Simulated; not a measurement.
# The band structure of GaN

GaN in the hexagonal space group P6₃mc, a = 3.180 Å and c = 5.166 Å. The plot shows bands calculated with the PBEsol functional and spin–orbit coupling (a plane-wave cutoff of 420 eV and 12 × 12 × 6 k-points). Dots are the computed points. Zero is the top of the valence band.

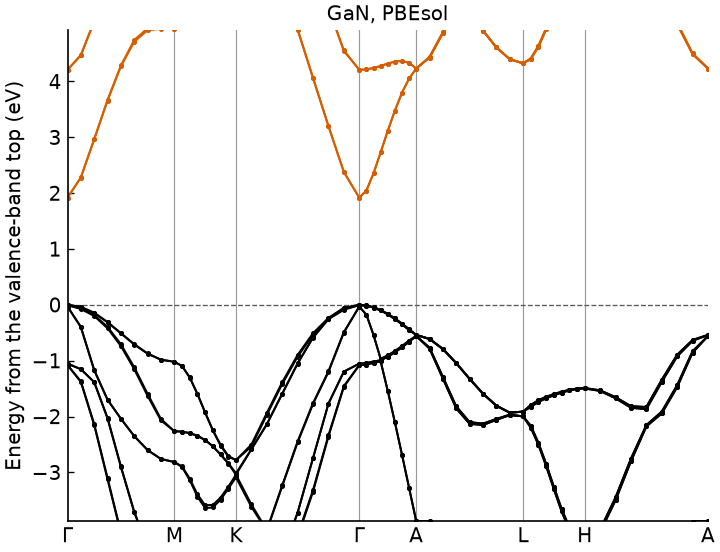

Both band edges lie at Γ on this path. The smallest gap on the path, 1.92 eV, is a vertical one to within 0.01 eV. Gaps from PBEsol tend to fall short of measured ones, often by a third or more.

```
point  highest filled (eV)  lowest empty (eV)  difference (eV)
    Γ                 0.00               1.92             1.92
    M                −1.02               4.94             5.96
    K                −2.78               5.02             7.81
    A                −0.54               4.23             4.77
    L                −1.91               4.33             6.24
    H                −1.49               6.38             7.87
```

Some of these levels lie outside the frame of the plot.

What the underlying runs cost (PBEsol, spin-orbit, GaN, 4 atoms, k-mesh 12×12×6, cutoff 420 eV), all on 4 threads of Arm Neoverse N1, shared host:

| run | dense mesh | wall time |
| --- | --- | --- |
| relaxation of atoms | – | 64 s |
| SCF, dense-mesh levels and bands, from a saved state | 18×18×8 | 71 s |
